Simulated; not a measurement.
# ε₂ of BaWO₄ by PBEsol, r²SCAN and LDA

BaWO₄ in the tetragonal space group I4₁/a; a = 5.630 Å and c = 12.750 Å. The same cell was run with PBEsol, r²SCAN and LDA on 6 × 6 × 6 k-points with the bands interpolated in between, for independent particles. The plot shows ε₂ for a field across the optic axis.

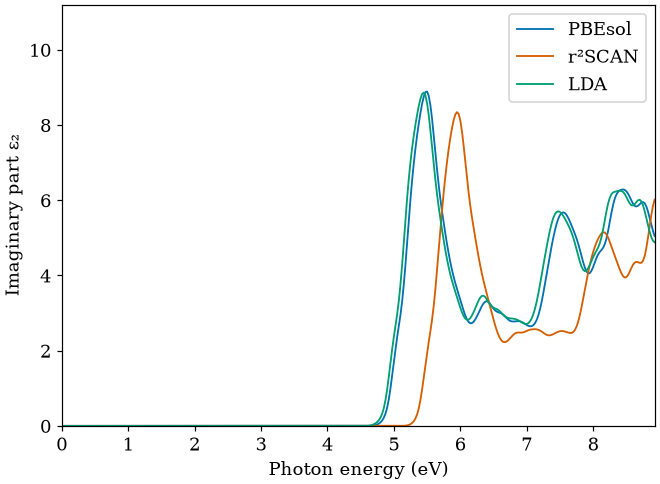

| functional | smallest vertical gap (eV) | ε∞, field across the optic axis | one peak of ε₂ (eV) |
| --- | --- | --- | --- |
| PBEsol | 4.79 | 4.20 | 5.5 |
| r²SCAN | 5.27 | 3.85 | 6.0 |
| LDA | 4.73 | 4.25 | 5.4 |

r²SCAN opens the widest vertical gap, 5.27 eV, 0.54 eV more than LDA, and has the lowest ε∞. Moved up by 0.55 eV, the curve of LDA stays within 16 % of the tallest peak from that of r²SCAN. The attraction between electron and hole is left out; with a gap this wide it binds excitons that shape the first part of a measured spectrum. Local fields are left out. All of these functionals as a rule give too small a gap. Spin–orbit coupling, sizeable for W, isn't included.

Unless a measurement is named, the values are calculated.

Wall times of the underlying runs (SCF, optical response and bands, BaWO4, 12 atoms, k-mesh 5×5×5, dense mesh 6×6×6), all on 8 threads of Intel Xeon at 2.70GHz, shared host:

| level | cutoff | wall time |
| --- | --- | --- |
| PBEsol | 420 eV | 79 s |
| LDA | 420 eV | 76 s |
| r2SCAN | 500 eV | 2.6 min |
